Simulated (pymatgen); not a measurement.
# Site occupancy in a powder pattern: Hf for Ce in CeMo₆Se₈

CeMo₆Se₈ (space group R3̄, No. 148); a = 9.524 Å and c = 11.996 Å (computed by DFT). Kinematic patterns for neutrons of 1.909 Å, with 50 % of the Ce atoms replaced at random by Hf. Each pattern is scaled to its strongest line.

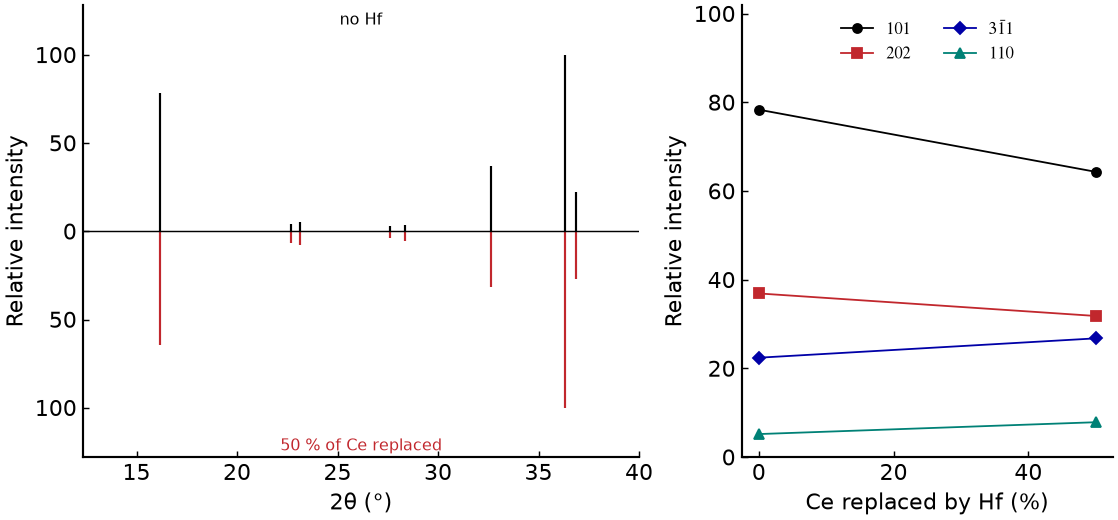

(101) at 16.15° changes most, from 78 % of the strongest line to 64 %. The cell was kept fixed, so the lines stay where they are; in a real solid solution the lattice constants would change too and shift them. Whether CeMo₆Se₈ takes this structure at room conditions isn't tested here.

Wall times of the underlying runs (pymatgen, neutron powder pattern, CeMo6Se8): 2 runs, 1.3 to 1.4 s each, on 1 thread of Arm Neoverse V2, shared host.
